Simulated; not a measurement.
# Charge state 0 of VN3H in C (Fd-3m)

How does the lattice of C (Fd-3m) respond to VN3H at charge 0, and which states lie at the filling edge? The model is a cell of 216 host atoms with 1 site emptied, 3 N put on sites of the host and 1 H added.

Calculated with an electronic-structure code; plane-wave PAW DFT, PBEsol; relaxation and single points of a defect supercell.

## Step 1: Starting point

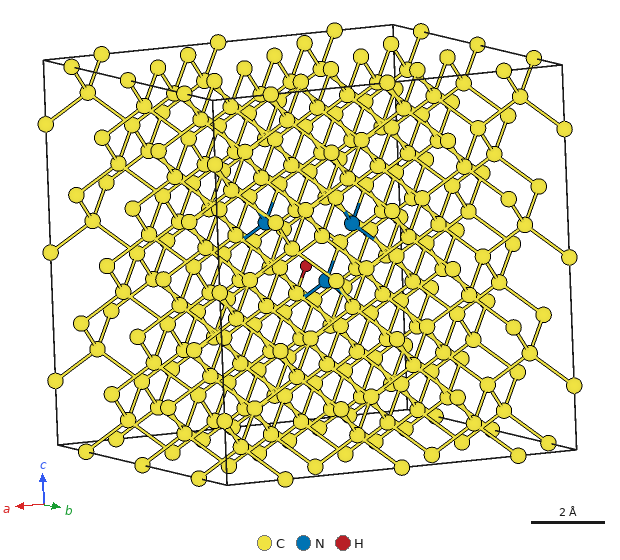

The starting structure, seen from a free direction (carbon yellow, nitrogen blue, hydrogen red). Some periodic images of atoms are drawn too.

The cell holds 216 atoms: 212 C, 3 N and 1 H. Cell: a = 10.661 Å, b = 10.661 Å, c = 10.661 Å, α = 90.0°, β = 90.0°, γ = 90.0°. It derives from C (space group Fd-3m). Nearest the centre at fractional (0.417, 0.417, 0.417): H216 at 0.44 Å, N106 at 1.54 Å, C108 at 1.54 Å, N107 at 1.54 Å, N105 at 1.54 Å, C109 at 2.51 Å, C111 at 2.51 Å, C110 at 2.51 Å.

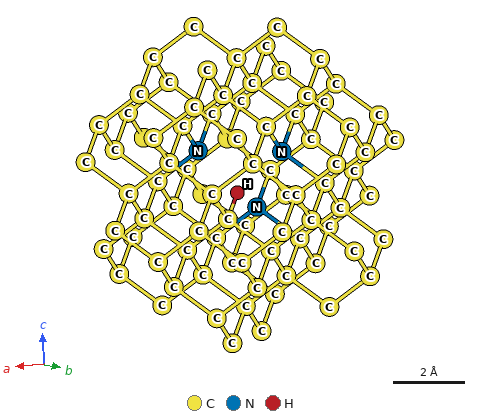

The atoms within 5 Å of the centre.

Screening for the image-charge correction: ε∞ = 5.87, ε0 = 5.87, from a response run on this crystal (DFPT, PBEsol) at that run's own cell.

The cell's shortest repeat is 10.7 Å.

## Step 2: Relaxation, PBEsol

Each atom starts 0.05 Å or so off its site in a random direction: a symmetric start keeps its symmetry, and would miss off-centre moves and Jahn–Teller distortions. Forces are taken at the zone centre alone.

q0.relax_smeared/input.yaml

```yaml
crystal:
  lattice:
    - [3.553803, 0.0, 0.0]
    - [0.0, 3.553803, 0.0]
    - [0.0, 0.0, 3.553803]
  atoms:
    - { symbol: C, position: [0.0, 0.0, 0.0] }
    - { symbol: C, position: [0.0, 0.5, 0.5] }
    - { symbol: C, position: [0.5, 0.0, 0.5] }
    - { symbol: C, position: [0.5, 0.5, 0.0] }
    - { symbol: C, position: [0.25, 0.25, 0.25] }
    - { symbol: C, position: [0.25, 0.75, 0.75] }
    - { symbol: C, position: [0.75, 0.25, 0.75] }
    - { symbol: C, position: [0.75, 0.75, 0.25] }
  supercell: [3, 3, 3]
  defects:
    - { vacancy: 108 }
    - { substitution: { at: 104, symbol: "N" } }
    - { substitution: { at: 105, symbol: "N" } }
    - { substitution: { at: 106, symbol: "N" } }
    - { interstitial: { symbol: H, position: [0.440431, 0.440431, 0.392902] } }
basis:
  ecutwfc: 420
  xc_grid: 2
hamiltonian:
  xc: pbesol
kpoints:
  mp_grid: { grid: [1, 1, 1] }
scf:
  occupations: { method: fermi_dirac, width: 0.01 }
  max_iter: 80
output:
  forces: true
  charged_corrections:
    epsilon: 5.87
    static_epsilon: 5.87
    defect_position: [0.416667, 0.416667, 0.416667]
relax:
  f_tol: 0.01
  max_steps: 80
  random_displacement: { amplitude: 0.05, seed: 7 }
checkpoint:
  write: "../q0.relax_smeared.run"
  compress: false
  write_wavefunctions: true
  write_every: 100000
```

Launch:

```bash
$ dft run input.yaml --threads 4 --pin off --max-ram 14131MiB --backend cpu --events-out ev --progress --plain --runs-dir out
```

Numbers of over 12 decimals in the logs are rounded to 6 here.

Log:

```text
[... repeated set-up lines and file paths are left out, and long positions are rounded to six places ...]
Engine: dft, aarch64-unknown-linux-gnu
Pseudopotentials: kind: paw
Pseudopotential: C, paw, valence charge 4, recommended cutoff 420 eV (normal), C.paw
Pseudopotential: N, paw, valence charge 5, recommended cutoff 420 eV (normal), N.paw
Pseudopotential: H, paw, valence charge 1, recommended cutoff 420 eV (normal), H.paw
Functional definition: PBEsol
  exchange = pbesol_x
  correlation = pbesol_c
Crystal: 216 atoms, lattice volume = 1211.836 Å³
Basis set: ecut = 420 eV, 23703 PW (Γ), exchange–correlation on 144×144×144 points (8 copies of the dense FFT grid, shifted against one another)
Bands: 648, of which v1, the nominal top of the filled ones, is band 432 counted from 1 (431 counted from 0)
Symmetry: 1 space group operations
k-points: 1
Non-local potential: C, projectors of the file, l = 0: 2, l = 1: 2, l = 2: 1
Non-local potential: N, projectors of the file, l = 0: 2, l = 1: 2, l = 2: 1
Non-local potential: H, projectors of the file, l = 0: 2, l = 1: 1
PAW form: soft (Blöchl's): semilocal exchange-correlation on the pseudo side does not see the compensation charge
PAW frozen core: C, regenerated for the run's functional, and the local potential with it (the file was generated under x = pbe(κ = 0.804, μ = 0.219515), c = pbe(β = 0.066725))
PAW frozen core: N, regenerated for the run's functional, and the local potential with it (the file was generated under x = pbe(κ = 0.804, μ = 0.219515), c = pbe(β = 0.066725))
PAW one-centre angular grid: C, 110 points (default); XC on 64 Gauss nodes
PAW one-centre angular grid: N, 110 points (default); XC on 64 Gauss nodes
PAW one-centre angular grid: H, 110 points (default); XC on 64 Gauss nodes
Initial density: superposition of atomic densities (neutral atoms: chi_scale 0, normalization atom), corrected by the library's trained network
Initial wavefunctions: pseudopotential atomic-orbital guess
Functional: x = pbesol(κ = 0.804, μ = 0.123457), c = pbesol(β = 0.046)
SCF iter   1: F=—  HF=-53427.222948 eV  |F-HF|=—  |Δ(HF+E_count)|=         —  Δρ=6.57e-3  dr2=8.20e-1  ethr=1.77e-3  ⟨swp⟩=5.0  Hψ=2639  notcnv=0  defer=132
preconditioner: auto → Resta (q_TF=auto, 2.579 Å⁻¹)  ε∞=4.4  [insulator: Δε(μ)=3.358 eV  Ē_g=16.939 eV  σ=0.010 eV  W_gap=1.00  n_scr=364 (ndim 8)  ℏωp=31.4 eV  f_vac=0.000  D(μ)=0.00/eV (n_scr^D=0)  ε∞_Penn≈4.4]
SCF iter   2: F=—  HF=-53427.057175 eV  |F-HF|=—  |Δ(HF+E_count)|=   1.66e-1  Δρ=3.58e-3  dr2=1.51e-1  ethr=9.49e-5  ⟨swp⟩=2.0  Hψ=804  notcnv=0  defer=210
SCF iter   3: F=—  HF=-53427.020532 eV  |F-HF|=—  |Δ(HF+E_count)|=   3.66e-2  Δρ=9.25e-4  dr2=1.05e-2  ethr=1.75e-5  ⟨swp⟩=2.0  Hψ=875  notcnv=0  defer=210
SCF iter   4: F=—  HF=-53427.019526 eV  |F-HF|=—  |Δ(HF+E_count)|=   1.01e-3  Δρ=2.97e-4  dr2=7.08e-4  ethr=1.22e-6  ⟨swp⟩=2.0  Hψ=875  notcnv=0  defer=210
SCF iter   5: F=—  HF=-53427.023096 eV  |F-HF|=—  |Δ(HF+E_count)|=   3.57e-3  Δρ=8.64e-5  dr2=4.26e-5  ethr=8.20e-8  ⟨swp⟩=2.0  Hψ=1079  notcnv=0  defer=210
SCF iter   6: F=—  HF=-53427.023122 eV  |F-HF|=—  |Δ(HF+E_count)|=   2.58e-5  Δρ=1.83e-5  dr2=2.55e-6  ethr=4.93e-9  ⟨swp⟩=2.0  Hψ=870  notcnv=0  defer=210
SCF iter   7: F=-53427.023123 eV  HF=-53427.023123 eV  |F-HF|=2.77e-8  |Δ(HF+E_count)|=   6.40e-7  Δρ=3.69e-6  dr2=9.21e-8  ethr=2.89e-10  ⟨swp⟩=3.0  Hψ=1515  notcnv=0
SCF 1 converged in 7 iterations: F = -53427.023123 eV  dr2 = 9.21e-8
  greatest PAW one-centre occupation: 0.787 electrons in one spin orbital (limit 2), on the N atom at site 104 (counted from 0), in its partial waves of l = 0
relax step   1: F+E_penalty+E_count = -53427.02312255 eV  Δ(F+E_penalty+E_count) = +0.000e0 eV  max|allowed force component| = 3.670e0 eV/Å  Δτ_max = 0.0000 Å  (7 SCF iters, dr2 threshold 2.50e-6 eV, accepted)
[... the SCF cycles and remarks between the steps are left out from here to the last step ...]
relax step   2: F+E_penalty+E_count = -53437.75202028 eV  Δ(F+E_penalty+E_count) = -1.073e1 eV  max|allowed force component| = 1.900e0 eV/Å  Δτ_max = 0.1125 Å  (5 SCF iters, dr2 threshold 1.00e-4 eV, accepted)
relax step   3: F+E_penalty+E_count = -53440.38328604 eV  Δ(F+E_penalty+E_count) = -2.631e0 eV  max|allowed force component| = 2.838e-1 eV/Å  Δτ_max = 0.0474 Å  (5 SCF iters, dr2 threshold 1.00e-4 eV, accepted)
relax step   4: F+E_penalty+E_count = -53440.40140468 eV  Δ(F+E_penalty+E_count) = -1.812e-2 eV  max|allowed force component| = 6.415e-2 eV/Å  Δτ_max = 0.0155 Å  (4 SCF iters, dr2 threshold 5.03e-6 eV, accepted)
relax step   5: F+E_penalty+E_count = -53440.40262558 eV  Δ(F+E_penalty+E_count) = -1.221e-3 eV  max|allowed force component| = 1.596e-2 eV/Å  Δτ_max = 0.0037 Å  (5 SCF iters, dr2 threshold 2.57e-7 eV, accepted)
SCF iter   1: F=—  HF=-53440.397356 eV  |F-HF|=—  |Δ(HF+E_count)|=         —  Δρ=6.66e-5  dr2=2.89e-5  ethr=3.16e-8  ⟨swp⟩=5.0  Hψ=1487  notcnv=0  defer=210
SCF iter   2: F=—  HF=-53440.402677 eV  |F-HF|=—  |Δ(HF+E_count)|=   5.32e-3  Δρ=3.24e-5  dr2=5.58e-6  ethr=3.35e-9  ⟨swp⟩=2.0  Hψ=902  notcnv=0  defer=210
SCF iter   3: F=—  HF=-53440.402675 eV  |F-HF|=—  |Δ(HF+E_count)|=   1.49e-6  Δρ=6.70e-6  dr2=3.40e-7  ethr=6.45e-10  ⟨swp⟩=2.0  Hψ=790  notcnv=0  defer=210
SCF iter   4: F=-53440.402675 eV  HF=-53440.402675 eV  |F-HF|=3.49e-9  |Δ(HF+E_count)|=   7.59e-8  Δρ=1.44e-6  dr2=1.45e-8  ethr=1.16e-11  ⟨swp⟩=4.0  Hψ=1790  notcnv=0
SCF 6 converged in 4 iterations: F = -53440.402675 eV  dr2 = 1.45e-8
relax step   6: F+E_penalty+E_count = -53440.40267528 eV  Δ(F+E_penalty+E_count) = -4.970e-5 eV  max|allowed force component| = 3.004e-3 eV/Å  Δτ_max = 0.0015 Å  (4 SCF iters, accepted)
NSCF: frozen V_eff on 1 k-points
the band table was solved once a step of the walk had ended and its energy, with any forces and stress, was formed, with the checks that follow a solve (2673 applications of the Hamiltonian). They found nothing against the state; [...]
SCF converged after 4 iterations
Free energy (F): -53440.402675 eV
Harris-Foulkes:  -53440.402675 eV  (|F-HF|=3.49e-9)
Internal energy: -53440.402675 eV  (E = F + TS)
E sigma→0 (E₀):  -53440.402675 eV
Fermi energy:    15.516142 eV
--- Per-component energies (eV) ---
  E_band       = 3741.167004
  E_kinetic    = 19993.271610
  E_local      = -13415.387599  (includes V_loc(G=0)·N_el)
  E_nonlocal   = 5808.778749
  E_hartree    = 2945.220636
  E_xc         = -10458.288852
  E_vxc        = -13029.964454  (∫ρ·V_xc dr)
  E_paw        = -20586.730634  (= ΣΔE_a)
  E_vpaw       = -1505.974727  (= ΣTr[D̂ρ^β])
  E_aug_tail   = 0.000816  (compensation charges beyond the density's cutoff)
  E_ewald      = -37731.825005
  E_core_change = 4.557604  (= ΣΔE_core)
  E_smearing   = -0.000000  (= −TS)
  E_closure    = 0.000000  (closes the sum)
  Σ components = -53440.402675   (vs F -53440.402675, Δ=0.00e0)
--- Forces (eV/Å), atoms counted from 1 ---
  atom   1  C     -0.00021963    -0.00009794    -0.00016826
  atom   2  C      0.00015702     0.00009877    -0.00000032
  [... 36 atoms left out ...]
  atom  39  C      0.00037751    -0.00039958     0.00043784
  [... 46 atoms left out ...]
  atom  86  C     -0.00193028    -0.00051550     0.00059241
  [... 18 atoms left out ...]
  atom 105  N      0.00136553     0.00032107     0.00004964
  atom 106  N      0.00056759     0.00063610    -0.00099398
  atom 107  N      0.00125915     0.00092821    -0.00083172
  atom 108  C     -0.00300440    -0.00226207     0.00176304
  atom 109  C      0.00111370    -0.00103894    -0.00090818
  atom 110  C      0.00068206     0.00090215    -0.00203803
  atom 111  C     -0.00002516    -0.00053054    -0.00032178
  [... 104 atoms left out ...]
  atom 216  H      0.00052920     0.00001255    -0.00010264
  max |Σ_I F_I| component: 2.17e-5 eV/Å
--- Band table (eV) ---
  k-point 0: bands = ["-8.3668", "-7.5487", "-7.4509", "-7.4509", [... 640 left out ...] "24.0923", "24.1004", "24.1095", "24.1095"]
--- Relaxed structure (6 steps of the walk, 6 accepted, 0 SCFs on fresh bases) ---
  F+E_penalty+E_count = -53440.40267528 eV   max|allowed force component| = 3.004e-3 eV/Å
  atoms:
    - { symbol: C, position: [0.000101, 9.912894485389677e-5, 5.691818714443768e-5] }
    - { symbol: C, position: [-0.000145, 0.166631, 0.166610] }
    [... 36 atoms left out ...]
    - { symbol: C, position: [0.250956, 0.420527, 0.582627] }
    [... 46 atoms left out ...]
    - { symbol: C, position: [0.420533, 0.250954, 0.582628] }
    [... 18 atoms left out ...]
    - { symbol: N, position: [0.326518, 0.326518, 0.326311] }
    - { symbol: N, position: [0.326522, 0.507268, 0.507067] }
    - { symbol: N, position: [0.507268, 0.326517, 0.507066] }
    - { symbol: C, position: [0.504907, 0.504904, 0.328679] }
    - { symbol: C, position: [0.413418, 0.583192, 0.582994] }
    - { symbol: C, position: [0.583189, 0.413417, 0.582994] }
    - { symbol: C, position: [0.584104, 0.584105, 0.415664] }
    [... 104 atoms left out ...]
    - { symbol: H, position: [0.446126, 0.446130, 0.387456] }
```

The job ended after 2.2 min (4 threads of Arm Neoverse V1, shared host; peak memory 2.5 GiB; 8.4 min of CPU time).

Relaxation path:

```csv
step,energy less that of the first step (eV),largest force component (eV/Å)
1,0.0000,3.6696
2,-10.7289,1.8998
3,-13.3602,0.2838
4,-13.3783,0.0641
5,-13.3795,0.0160
6,-13.3796,0.0030
```

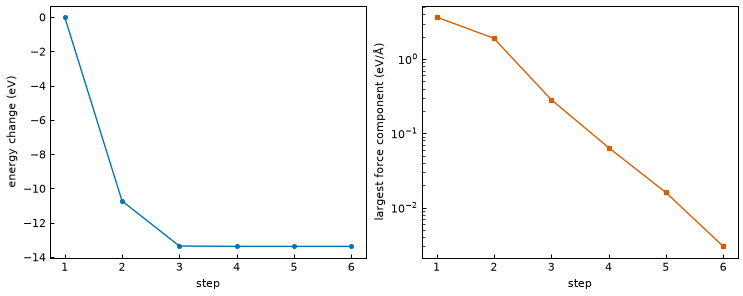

Energy and largest force along the relaxation.

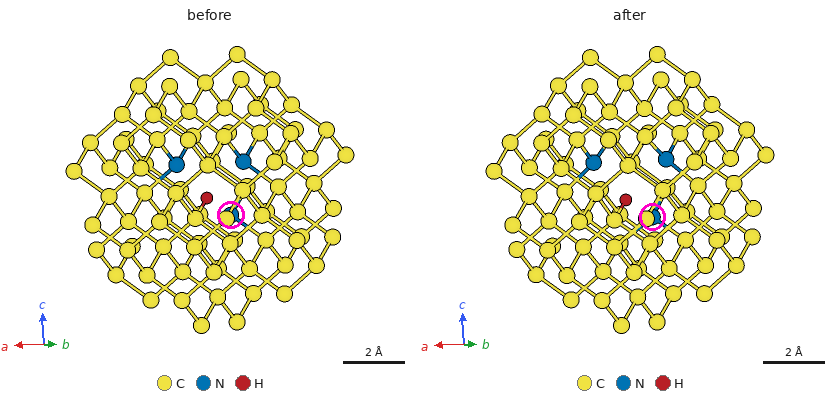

Before and after: the atoms that start within 5 Å of the centre. N105, which moves most, is ringed if it is among them.

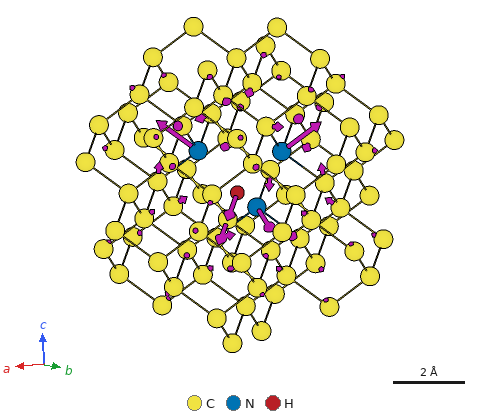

Displacements in the relaxation from the typed sites near the centre, exaggerated, the mean shift taken out; the longest in the cell stands for 0.13 Å.

The atoms that moved most (Å, from the sites as typed, ahead of the random displacement, the mean shift of all atoms taken out):

```csv
atom,dx,dy,dz,length
N105,-0.075,-0.074,-0.076,0.130
N107,0.076,-0.074,0.074,0.130
N106,-0.074,0.076,0.075,0.130
H216,0.059,0.059,-0.059,0.102
C108,0.050,0.050,-0.050,0.087
C86,0.039,0.008,-0.008,0.041
C39,0.008,0.039,-0.008,0.041
C16,0.008,0.008,-0.039,0.041
```

The largest force component ends at 0.0030 eV/Å, within the tolerance of 0.01 eV/Å. The energy fell by 13.38 eV, counted from the randomly displaced start.

The atoms nearest to the centre after the run:

```
atom  distance (Å)
H216         0.542
C108         1.628
N105         1.666
N106         1.669
N107         1.669
 C16         2.499
 C39         2.501
 C86         2.501
 C31         2.506
 C78         2.506
 C40         2.508
 C88         2.508
C110         2.510
C109         2.510
C102         2.523
C103         2.523
```

Neighbours of the added atoms: H216: C108 1.09, N106 1.92, N105 1.92 Å.

[end of part 1 of 2]

[Logs are printed without paths, hosts, clocks, repeated set-up lines and the standing remarks that a program may print on its own settings, such as how far it seeks lower states.]

[Hosts, paths, dates, database ids (printed as entryN), source tags and the programs' standing remarks are cut or masked in the printed files.]

[A defect's name tells the site on which it was built; relaxed atoms can leave that site.]

[For some hosts the program warned that the k-mesh of the response run may be too coarse for force constants and the static dielectric constant; such warnings are not shown here.]
